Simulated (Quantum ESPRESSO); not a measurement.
# Atoms in CuSe₂

CuSe₂ in the cubic space group Pa3̄, a = 5.964 Å. This is the relaxed structure, by PBEsol with D3(BJ) dispersion in Quantum ESPRESSO.

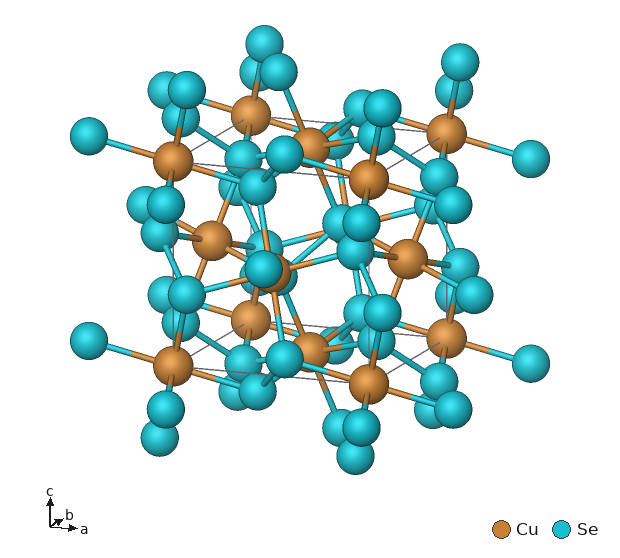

Thin lines mark the conventional cell. Atoms beyond the cell are drawn where they complete the neighbours of those inside.

Around each Cu lie six Se, at the corners of an octahedron, 2.49 Å away. The CuSe₆ octahedra share corners with one another. Each Se is bound to three Cu and one Se. Taken together, the bonds run through the whole crystal in three dimensions.

With 4 formula units in a cell of 212.1 Å³ the density is 6.94 g/cm³. The structure is taken as given: this run doesn't tell whether it is the form that the compound takes at room conditions.

Run time: 6.2 min on 8 MPI ranks of Arm Neoverse V2, shared host (Quantum ESPRESSO's pw.x, cell relaxation, PBEsol+D3(BJ), CuSe2, 12 atoms, k-mesh 4×4×4, cutoff 612.3 eV).

[This study's Quantum ESPRESSO runs used version 7.5.]
